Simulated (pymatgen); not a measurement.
# X-ray and neutron powder patterns of Cs₂SiAs₂

Cs₂SiAs₂ (space group Ibam, No. 72); a = 7.571 Å, b = 14.425 Å and c = 6.420 Å. Both patterns were computed from this one structure by kinematic theory, for Cu Kα₁ radiation (1.5406 Å) and neutrons of 1.622 Å (nuclear scattering alone). The axis d doesn’t depend on the wavelength, so lines of the same planes stand at the same place.

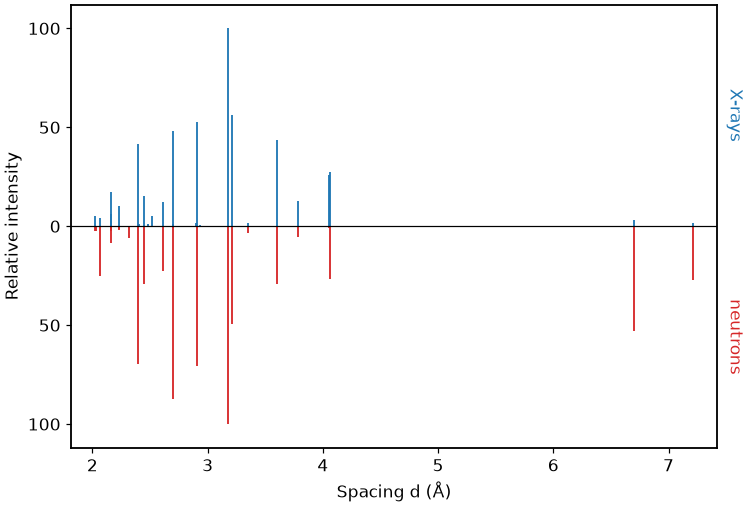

(211), at d = 3.181 Å, is the strongest line with both in the range shown. (110) goes from 3 % with X-rays to 53 % with neutrons. (121) goes from 26 % with X-rays to 1 % with neutrons. X-rays scatter from electrons, so Cs with 55 of them outweighs Si with 14, and the atoms' scattering falls off towards small d. Neutrons scatter from nuclei, without such a fall-off, and with scattering lengths that have nothing to do with the number of electrons: 5.4 fm for Cs, 6.6 fm for As and 4.1 fm for Si. Both patterns are scaled to their strongest line in the range shown; lines under about 0.5 % are missing.

Measured cost of the runs behind these results (pymatgen, Cs2SiAs2), all on 1 thread of Arm Neoverse V2, shared host:

| run | wall time |
| --- | --- |
| X-ray powder pattern | 1.2 s |
| neutron powder pattern | 1.2 s |
